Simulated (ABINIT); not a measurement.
# SrCl2 (Fm-3m): G0W0 in ABINIT against the wavefunction cutoff in GW

How does the gap of SrCl2 (Fm-3m) converge in the wavefunction cutoff in GW?

Main program and level: ABINIT 10.8.3; PBE and many-body steps on it, plane waves.

### Step 1. The starting structure

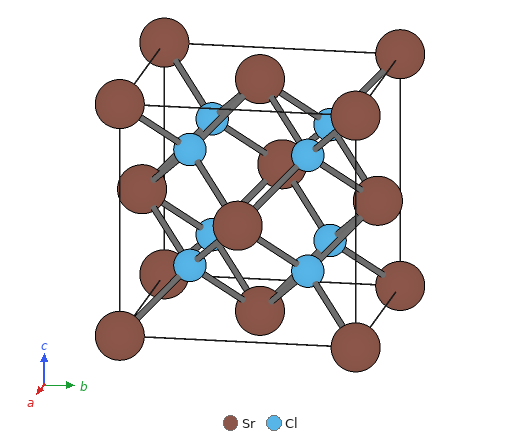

The cell as given, slightly off an axis (strontium brown, chlorine blue). This picture shows the conventional cell, with its axes. Some periodic images of atoms are drawn too.

The cell and positions come from the Crystallography Open Database and are kept as given unless a step says otherwise.

### Step 2. Screening, 2×2×2 mesh, 46 bands, screening to 106.1 eV

This step: ABINIT 10.8.3; RPA screening on PBE, plane waves, norm-conserving pseudopotentials.

The RPA dielectric matrix is built and inverted for each q.

run.abi

```
acell 3*1.0 Angstrom
rprim 
  -0.000000000000 3.488350000000 3.488350000000
  3.488350000000 -0.000000000000 3.488350000000
  3.488350000000 3.488350000000 -0.000000000000
ntypat 2
znucl 38 17
natom 3
typat 1 2 2
xred 
  0.000000000000 0.000000000000 0.000000000000
  0.250000000000 0.250000000000 0.250000000000
  0.750000000000 0.750000000000 0.750000000000
pp_dirpath "pseudos"
pseudos "Sr.upf, Cl.upf"
ecut 28
ngkpt 2 2 2
nshiftk 1
shiftk 0 0 0
kptopt 1
chksymbreak 0
istwfk *1
occopt 1
irdwfk 1
optdriver 3
nband 46
ecuteps 3.9
inclvkb 2
awtr 1
symchi 1
ecutwfn 8.4
indata_prefix "in"
outdata_prefix "out"
tmpdata_prefix "tmp"
```

The run is started by

```
> OMP_NUM_THREADS=1 mpirun -n 4 abinit run.abi > log
```

The log of the run:

```text
.Version 10.8.3 of ABINIT. v10.8.2 released Aug 2026.

 Symmetries : space group Fm -3 m (#225); Bravais cF (face-center cubic)
[... echo of the input left out ...]
== DATASET  1 ==================================================================
-   mpi_nproc: 4, omp_nthreads: 1 (-1 if OMP is not activated)

--- !DatasetInfo
iteration_state: {dtset: 1, }
dimensions: {natom: 3, nkpt: 3, mband: 46, nsppol: 1, nspinor: 1, nspden: 1, mpw: 652, }
cutoff_energies: {ecut:   8.4, pawecutdg:  -1.0, }
electrons: {nelect:   2.40000000E+01, charge:   0.00000000E+00, occopt:   1.00000000E+00, tsmear:   1.00000000E-02, }

 SCREENING: Calculation of the susceptibility and dielectric matrices

 Based on a program developped by R.W. Godby, V. Olevano, G. Onida, and L. Reining.
 Incorporated in ABINIT by V. Olevano, G.-M. Rignanese, and M. Torrent.
.Using double precision arithmetic ; gwpc =  8

[... cell and pseudopotentials left out ...]
--------------------------------------------------------------------------------

 ==== K-mesh for the wavefunctions ====
 Number of points in the irreducible wedge :     3
[... list of points left out ...]
 Together with 48 symmetry operations and time-reversal symmetry
 yields     8 points in the full Brillouin Zone.

 ==== Q-mesh for the screening function ====
 Number of points in the irreducible wedge :     3
[... list of points left out ...]
 Together with 48 symmetry operations and time-reversal symmetry
 yields     8 points in the full Brillouin Zone.

 setmesh: FFT mesh size selected  =    24x   24x   24
          total number of points  =        13824

 vcoul_init : cutoff-mode = AUXILIARY_FUNCTION
 q-points for optical limit:   1
     1)      0.000010    0.000020    0.000030

- screening: taking advantage of time-reversal symmetry
- Maximum band index for partially occupied states nbvw = 12
- Remaining bands to be divided among processors   nbcw = 34
- Number of bands treated by each node ~8

 Number of electrons calculated from density =   23.9533; Expected =   24.0000
 average of density, n =  0.041810
 r_s =    1.7874
 omega_plasma =   19.7240 [eV]

 calculating chi0 at frequencies [eV] :
  1    0.000000E+00    0.000000E+00
  2    0.000000E+00    1.972399E+01

--------------------------------------------------------------------------------
  q-point number  1        q = ( 0.000000, 0.000000, 0.000000) [r.l.u.]
--------------------------------------------------------------------------------
[... chi0 elements left out ...]
 For q-point:  0.000010 0.000020 0.000030
  dielectric constant =   2.9123
  dielectric constant without local fields =   3.4454

  Average fulfillment of the sum rule on Im[epsilon] for q-point    1 :     48.88  [%]
[... wings left out ...]
  q-point number  2        q = ( 0.500000, 0.000000, 0.000000) [r.l.u.]
--------------------------------------------------------------------------------
[... chi0 elements left out ...]
  Average fulfillment of the sum rule on Im[epsilon] for q-point    2 :     61.56  [%]

 [... 1 further q-points ...]
```

The job ended after 2.6 s (4 MPI ranks of Arm Neoverse V1, shared host; peak memory 0.08 GiB; 9.9 s of CPU time).

This step gave:

```yaml
eps_infinity_with_local_fields_on_this_mesh_along_the_program_s_q_direction: 2.912
the_same_without_local_fields: 3.445
plasma_frequency: 19.72 eV
plane_waves_in_the_screening_matrix: 181
```

Local fields lower ε∞ by 15 %. On a Γ-centred mesh this coarse the value itself is usually too large, while a short band sum pulls it down.

### Step 3. 8.4 Ha

This step: G0W0 on PBE, plane waves, norm-conserving pseudopotentials.

run.abi, as its differences from that of step 2:

```diff
@@ -24,8 +24,17 @@
 irdwfk 1
-optdriver 3
+optdriver 4
 nband 46
+gwcalctyp 0
+ecutsigx 8.4
+symsigma 1
+nkptgw 2
+kptgw 
+  0.5000000000 0.5000000000 0.0000000000
+  0.0000000000 0.0000000000 0.0000000000
+bdgw 
+  10 14
+  10 15
 ecuteps 3.9
-inclvkb 2
-awtr 1
-symchi 1
+irdscr 1
+ppmodel 1
 ecutwfn 8.4
```

The log of the run:

```text
.Version 10.8.3 of ABINIT. v10.8.2 released Aug 2026.

 Symmetries : space group Fm -3 m (#225); Bravais cF (face-center cubic)
[... echo of the input left out ...]
== DATASET  1 ==================================================================
-   mpi_nproc: 4, omp_nthreads: 1 (-1 if OMP is not activated)

--- !DatasetInfo
iteration_state: {dtset: 1, }
dimensions: {natom: 3, nkpt: 3, mband: 46, nsppol: 1, nspinor: 1, nspden: 1, mpw: 652, }
cutoff_energies: {ecut:   8.4, pawecutdg:  -1.0, }
electrons: {nelect:   2.40000000E+01, charge:   0.00000000E+00, occopt:   1.00000000E+00, tsmear:   1.00000000E-02, }

 SIGMA: Calculation of the GW corrections

 Based on a program developped by R.W. Godby, V. Olevano, G. Onida, and L. Reining.
 Incorporated in ABINIT by V. Olevano, G.-M. Rignanese, and M. Torrent.
.Using double precision arithmetic ; gwpc =  8

[... cell and pseudopotentials left out ...]
--------------------------------------------------------------------------------

 ==== K-mesh for the wavefunctions ====
 Number of points in the irreducible wedge :     3
[... list of points left out ...]
 Together with 48 symmetry operations and time-reversal symmetry
 yields     8 points in the full Brillouin Zone.

 ==== Q-mesh for screening function ====
 Number of points in the irreducible wedge :     3
[... list of points left out ...]
 Together with 48 symmetry operations and time-reversal symmetry
 yields     8 points in the full Brillouin Zone.

 vcoul_init : cutoff-mode = AUXILIARY_FUNCTION
 q-points for optical limit:   1
     1)      0.000010    0.000020    0.000030
 setmesh: FFT mesh size selected  =    25x   25x   25
          total number of points  =        15625

 Number of electrons calculated from density =   23.9533; Expected =   24.0000
 average of density, n =  0.041810
 r_s =    1.7874
 omega_plasma =   19.7240 [eV]

 === KS Band Gaps ===
  >>>> For spin  1
   Minimum direct gap =   5.5119 [eV], located at k-point      :   0.5000  0.5000  0.0000
   Fundamental gap    =   5.3429 [eV], Top of valence bands at :   0.5000  0.5000  0.0000
                                       Bottom of conduction at :   0.0000  0.0000  0.0000
 SIGMA fundamental parameters:
 PLASMON POLE MODEL  1
 number of plane-waves for SigmaX                  645
 number of plane-waves for SigmaC and W            181
 number of plane-waves for wavefunctions           645
 number of bands                                    46
 number of independent spin polarizations            1
 number of spinorial components                      1
 number of k-points in IBZ                           3
 number of q-points in IBZ                           3
 number of symmetry operations                      48
 number of k-points in BZ                            8
 number of q-points in BZ                            8
 number of frequencies for dSigma/dE                 9
 frequency step for dSigma/dE [eV]                0.25
 number of omega for Sigma on real axis              0
 max omega for Sigma on real axis  [eV]           0.00
 zcut for avoiding poles [eV]                     0.10

 EPSILON^-1 parameters (SCR file):
 dimension of the eps^-1 matrix on file            181
 dimension of the eps^-1 matrix used               181
 number of plane-waves for wavefunctions           645
 number of bands                                    46
 number of q-points in IBZ                           3
 number of frequencies                               2
 number of real frequencies                          1
 number of imag frequencies                          1

 matrix elements of self-energy operator (all in [eV])

 Perturbative Calculation

--- !SelfEnergy_ee
iteration_state: {dtset: 1, }
kpoint     : [   0.500,    0.500,    0.000, ]
spin       : 1
KS_gap     :    5.512
QP_gap     :    7.832
Delta_QP_KS:    2.320
data: !SigmaeeData |
     Band     E0 <VxcDFT>   SigX SigC(E0)      Z dSigC/dE  Sig(E)    E-E0       E
       10   1.271 -14.357 -18.073   2.764   0.817  -0.224 -15.135  -0.778   0.493
       11   1.271 -14.357 -18.073   2.764   0.817  -0.224 -15.135  -0.778   0.493
       12   1.668 -14.768 -18.451   2.785   0.816  -0.225 -15.501  -0.733   0.934
       13   7.179  -8.423  -4.008  -2.587   0.868  -0.152  -6.837   1.587   8.766
       14   8.722 -10.959  -5.462  -2.709   0.861  -0.161  -8.559   2.400  11.122

--- !SelfEnergy_ee
iteration_state: {dtset: 1, }
kpoint     : [   0.000,    0.000,    0.000, ]
spin       : 1
KS_gap     :    5.677
QP_gap     :    7.592
Delta_QP_KS:    1.915
data: !SigmaeeData |
     Band     E0 <VxcDFT>   SigX SigC(E0)      Z dSigC/dE  Sig(E)    E-E0       E
       10   1.333 -14.433 -18.236   2.805   0.816  -0.225 -15.248  -0.815   0.519
       11   1.333 -14.433 -18.236   2.805   0.816  -0.225 -15.248  -0.815   0.519
       12   1.333 -14.433 -18.236   2.805   0.816  -0.225 -15.248  -0.815   0.519
       13   7.010  -7.591  -3.496  -2.827   0.868  -0.152  -6.491   1.100   8.111
       14   7.776  -9.735  -4.658  -2.658   0.864  -0.157  -7.644   2.091   9.867
       15   7.776  -9.735  -4.658  -2.658   0.864  -0.157  -7.644   2.091   9.867

== END DATASET(S) ==============================================================
================================================================================

 -outvars: echo values of variables after computation  --------
           etotal      0.0000000000E+00
            nband          46
             nkpt           3
          spgroup         225
 [... the other variables as echoed above ...]

 Calculation completed.
```

Wall time 2.9 s (4 MPI ranks); peak memory 0.08 GiB; 11 s of CPU time.

This step gave:

| Property | Result |
| --- | --- |
| G0W0 gap on the points computed | 7.177 eV |
| starting gap on the mesh | 5.343 eV |
| k of the valence top | 0.5, 0.5, 0 |
| k of the conduction bottom | 0, 0, 0 |
| Z at the valence top | 0.816 |
| Z at the conduction bottom | 0.868 |
| least direct G0W0 gap on the computed points | 7.592 eV |

### Step 4. Screening, 2×2×2 mesh, 46 bands, screening to 106.1 eV

This step: RPA screening on PBE, plane waves, norm-conserving pseudopotentials.

run.abi, as its differences from that of step 3:

```diff
@@ -24,18 +24,9 @@
 irdwfk 1
-optdriver 4
+optdriver 3
 nband 46
-gwcalctyp 0
-ecutsigx 8.4
-symsigma 1
-nkptgw 2
-kptgw 
-  0.5000000000 0.5000000000 0.0000000000
-  0.0000000000 0.0000000000 0.0000000000
-bdgw 
-  10 14
-  10 15
 ecuteps 3.9
-irdscr 1
-ppmodel 1
-ecutwfn 8.4
+inclvkb 2
+awtr 1
+symchi 1
+ecutwfn 14
 indata_prefix "in"
```

The log of the run:

```text
.Version 10.8.3 of ABINIT. v10.8.2 released Aug 2026.

 Symmetries : space group Fm -3 m (#225); Bravais cF (face-center cubic)
[... echo of the input left out ...]
== DATASET  1 ==================================================================
-   mpi_nproc: 4, omp_nthreads: 1 (-1 if OMP is not activated)

--- !DatasetInfo
iteration_state: {dtset: 1, }
dimensions: {natom: 3, nkpt: 3, mband: 46, nsppol: 1, nspinor: 1, nspden: 1, mpw: 1459, }
cutoff_energies: {ecut:  14.0, pawecutdg:  -1.0, }
electrons: {nelect:   2.40000000E+01, charge:   0.00000000E+00, occopt:   1.00000000E+00, tsmear:   1.00000000E-02, }

 SCREENING: Calculation of the susceptibility and dielectric matrices

 Based on a program developped by R.W. Godby, V. Olevano, G. Onida, and L. Reining.
 Incorporated in ABINIT by V. Olevano, G.-M. Rignanese, and M. Torrent.
.Using double precision arithmetic ; gwpc =  8

[... cell and pseudopotentials left out ...]
--------------------------------------------------------------------------------

 ==== K-mesh for the wavefunctions ====
 Number of points in the irreducible wedge :     3
[... list of points left out ...]
 Together with 48 symmetry operations and time-reversal symmetry
 yields     8 points in the full Brillouin Zone.

 ==== Q-mesh for the screening function ====
 Number of points in the irreducible wedge :     3
[... list of points left out ...]
 Together with 48 symmetry operations and time-reversal symmetry
 yields     8 points in the full Brillouin Zone.

 setmesh: FFT mesh size selected  =    24x   24x   24
          total number of points  =        13824

 vcoul_init : cutoff-mode = AUXILIARY_FUNCTION
 q-points for optical limit:   1
     1)      0.000010    0.000020    0.000030

- screening: taking advantage of time-reversal symmetry
- Maximum band index for partially occupied states nbvw = 12
- Remaining bands to be divided among processors   nbcw = 34
- Number of bands treated by each node ~8

 Number of electrons calculated from density =   23.9934; Expected =   24.0000
 average of density, n =  0.041880
 r_s =    1.7864
 omega_plasma =   19.7405 [eV]

 calculating chi0 at frequencies [eV] :
  1    0.000000E+00    0.000000E+00
  2    0.000000E+00    1.974048E+01

--------------------------------------------------------------------------------
  q-point number  1        q = ( 0.000000, 0.000000, 0.000000) [r.l.u.]
--------------------------------------------------------------------------------
[... chi0 elements left out ...]
 For q-point:  0.000010 0.000020 0.000030
  dielectric constant =   2.8902
  dielectric constant without local fields =   3.4032

  Average fulfillment of the sum rule on Im[epsilon] for q-point    1 :     48.96  [%]
[... wings left out ...]
  q-point number  2        q = ( 0.500000, 0.000000, 0.000000) [r.l.u.]
--------------------------------------------------------------------------------
[... chi0 elements left out ...]
  Average fulfillment of the sum rule on Im[epsilon] for q-point    2 :     61.62  [%]

 [... 1 further q-points ...]
```

The job ended after 2.7 s (4 MPI ranks; peak memory 0.09 GiB).

Numbers from this step:

- ε∞ with local fields, on this mesh, along the program's q direction: 2.890
- the same without local fields: 3.403
- plasma frequency: 19.74 eV
- plane waves in the screening matrix: 181

### Step 5. 14 Ha

The self-energy is evaluated for the states that the input lists, and the levels follow from it, in one-shot runs by the linearised quasiparticle equation.

This step: G0W0 on PBE, plane waves, norm-conserving pseudopotentials.

run.abi, as its differences from that of step 4:

```diff
@@ -24,8 +24,17 @@
 irdwfk 1
-optdriver 3
+optdriver 4
 nband 46
+gwcalctyp 0
+ecutsigx 14
+symsigma 1
+nkptgw 2
+kptgw 
+  0.5000000000 0.5000000000 0.0000000000
+  0.0000000000 0.0000000000 0.0000000000
+bdgw 
+  10 14
+  10 15
 ecuteps 3.9
-inclvkb 2
-awtr 1
-symchi 1
+irdscr 1
+ppmodel 1
 ecutwfn 14
```

The log of the run:

```text
.Version 10.8.3 of ABINIT. v10.8.2 released Aug 2026.

 Symmetries : space group Fm -3 m (#225); Bravais cF (face-center cubic)
[... echo of the input left out ...]
== DATASET  1 ==================================================================
-   mpi_nproc: 4, omp_nthreads: 1 (-1 if OMP is not activated)

--- !DatasetInfo
iteration_state: {dtset: 1, }
dimensions: {natom: 3, nkpt: 3, mband: 46, nsppol: 1, nspinor: 1, nspden: 1, mpw: 1459, }
cutoff_energies: {ecut:  14.0, pawecutdg:  -1.0, }
electrons: {nelect:   2.40000000E+01, charge:   0.00000000E+00, occopt:   1.00000000E+00, tsmear:   1.00000000E-02, }

 SIGMA: Calculation of the GW corrections

 Based on a program developped by R.W. Godby, V. Olevano, G. Onida, and L. Reining.
 Incorporated in ABINIT by V. Olevano, G.-M. Rignanese, and M. Torrent.
.Using double precision arithmetic ; gwpc =  8

[... cell and pseudopotentials left out ...]
--------------------------------------------------------------------------------

 ==== K-mesh for the wavefunctions ====
 Number of points in the irreducible wedge :     3
[... list of points left out ...]
 Together with 48 symmetry operations and time-reversal symmetry
 yields     8 points in the full Brillouin Zone.

 ==== Q-mesh for screening function ====
 Number of points in the irreducible wedge :     3
[... list of points left out ...]
 Together with 48 symmetry operations and time-reversal symmetry
 yields     8 points in the full Brillouin Zone.

 vcoul_init : cutoff-mode = AUXILIARY_FUNCTION
 q-points for optical limit:   1
     1)      0.000010    0.000020    0.000030
 setmesh: FFT mesh size selected  =    32x   32x   32
          total number of points  =        32768

 Number of electrons calculated from density =   23.9934; Expected =   24.0000
[...]
number of omega for Sigma on real axis              0
 max omega for Sigma on real axis  [eV]           0.00
 zcut for avoiding poles [eV]                     0.10

 EPSILON^-1 parameters (SCR file):
 dimension of the eps^-1 matrix on file            181
 dimension of the eps^-1 matrix used               181
 number of plane-waves for wavefunctions          1459
 number of bands                                    46
 number of q-points in IBZ                           3
 number of frequencies                               2
 number of real frequencies                          1
 number of imag frequencies                          1

 matrix elements of self-energy operator (all in [eV])

 Perturbative Calculation

--- !SelfEnergy_ee
iteration_state: {dtset: 1, }
kpoint     : [   0.500,    0.500,    0.000, ]
spin       : 1
KS_gap     :    5.512
QP_gap     :    7.849
Delta_QP_KS:    2.337
data: !SigmaeeData |
     Band     E0 <VxcDFT>   SigX SigC(E0)      Z dSigC/dE  Sig(E)    E-E0       E
       10   1.271 -14.378 -18.126   2.754   0.816  -0.225 -15.190  -0.811   0.460
       11   1.271 -14.378 -18.126   2.754   0.816  -0.225 -15.190  -0.811   0.460
       12   1.668 -14.793 -18.508   2.775   0.816  -0.226 -15.560  -0.767   0.900
[...]
--- !SelfEnergy_ee
iteration_state: {dtset: 1, }
kpoint     : [   0.000,    0.000,    0.000, ]
spin       : 1
KS_gap     :    5.677
QP_gap     :    7.636
Delta_QP_KS:    1.959
data: !SigmaeeData |
     Band     E0 <VxcDFT>   SigX SigC(E0)      Z dSigC/dE  Sig(E)    E-E0       E
[...]
14   7.776  -9.728  -4.692  -2.662   0.864  -0.158  -7.677   2.050   9.826
       15   7.776  -9.728  -4.692  -2.662   0.864  -0.158  -7.677   2.050   9.826

== END DATASET(S) ==============================================================
================================================================================

 -outvars: echo values of variables after computation  --------
           etotal      0.0000000000E+00
            nband          46
             nkpt           3
          spgroup         225
 [... the other variables as echoed above ...]

 Calculation completed.
```

It took 3 s on 4 MPI ranks; peak memory 0.1 GiB.

This step gave:

* G0W0 gap on the points computed: 7.223 eV
* starting gap on the mesh: 5.343 eV
* k of the valence top: 0.5, 0.5, 0
* k of the conduction bottom: 0, 0, 0
* Z at the valence top: 0.816
* Z at the conduction bottom: 0.867
* least direct G0W0 gap on the computed points: 7.637 eV

The gap on the mesh goes from 5.34 eV to 7.22 eV, a correction of +1.88 eV.

[end of part 1 of 2]

[Paths, hosts, dates, memory and timing lines, banners, echoed tables and standing remarks are left out of the program output.]

[Logs are printed without paths, hosts, clocks, repeated set-up lines and the standing remarks that a program may print on its own settings, such as how far it seeks lower states.]

[Runs of the session that timed out or met a known fault of the program may be left out.]

[Hosts, paths, dates, database ids (printed as entryN), source tags and the programs' standing remarks are cut or masked in the printed files.]

[G0W0 gaps are taken among the corrected bands and points alone; a level outside them can change the order at an edge.]

[Where the unnamed code stands beside ABINIT at settings called matched, ABINIT's density can come from a denser mesh and the files from another edition; pairs whose starting gaps differed by over 0.03 eV were left out, so agreement reads better than it is.]
